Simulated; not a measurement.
# CuSbS₂ monolayer: how its atoms lie

CuSbS₂ monolayer; a = 6.034 Å and b = 3.726 Å in the plane. This is the relaxed structure, by PBEsol.

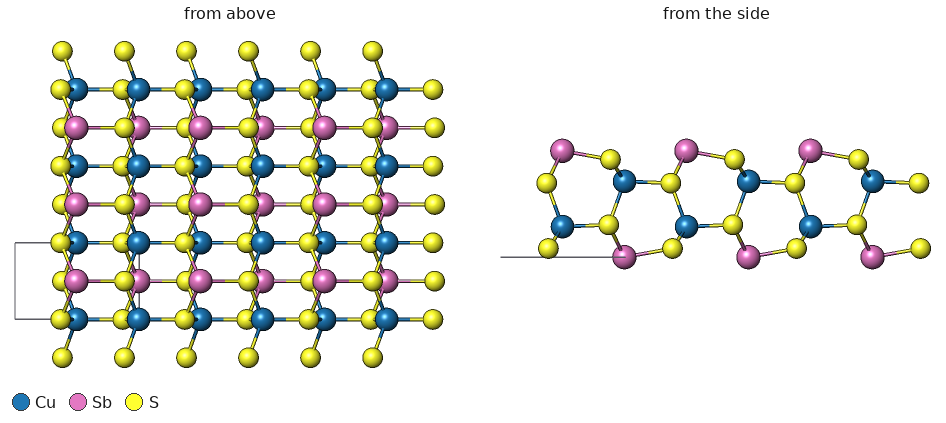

From bottom to top the planes hold Sb, S, Cu and S, Cu and S, S, Sb, and the layer measures 5.17 Å from the lowest to the highest nuclei. Around each Cu lie four S, at the corners of a tetrahedron, 2.25 Å away. Each Sb has three S neighbours, 2.38–2.55 Å away.

Run time: 2.9 min on 4 threads of Arm Neoverse V1, shared host (cell relaxation, PBEsol, CuSbS2, 8 atoms, k-mesh 6×9×1, cutoff 420 eV).
